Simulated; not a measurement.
# Band structure of SrCl₂

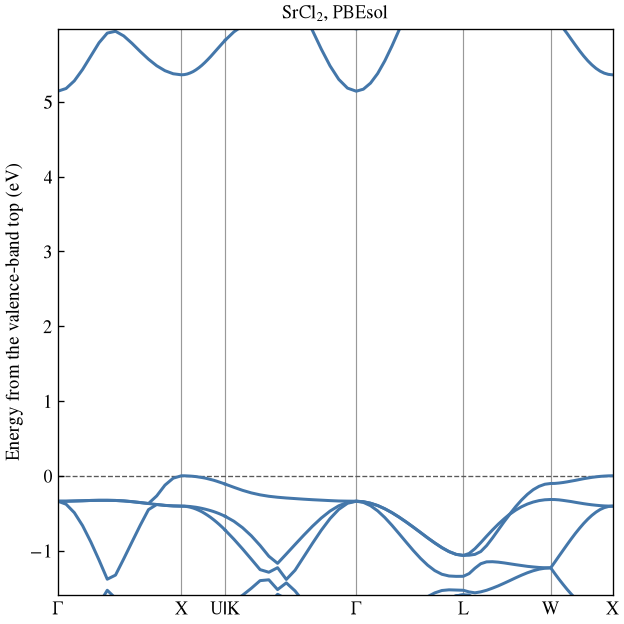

SrCl₂, cubic, space group Fm3̄m (No. 225); a = 6.977 Å. The bands below were calculated with the PBEsol functional (a plane-wave cutoff of 420 eV and 6 × 6 × 6 k-points). Zero is the top of the valence band.

On the lines shown, the highest filled state is at X, the lowest empty one at Γ. The gap between them is 5.14 eV and indirect; the smallest vertical gap is 5.36 eV, at X. Gaps from PBEsol tend to fall short of measured ones, often by a third or more.

Cost of the run (SCF, bands and DOS, PBEsol, SrCl2, 3 atoms, k-mesh 6×6×6, cutoff 420 eV, dense mesh 12×12×12): 3.5 s of wall time on 4 threads of Arm Neoverse V2, shared host.
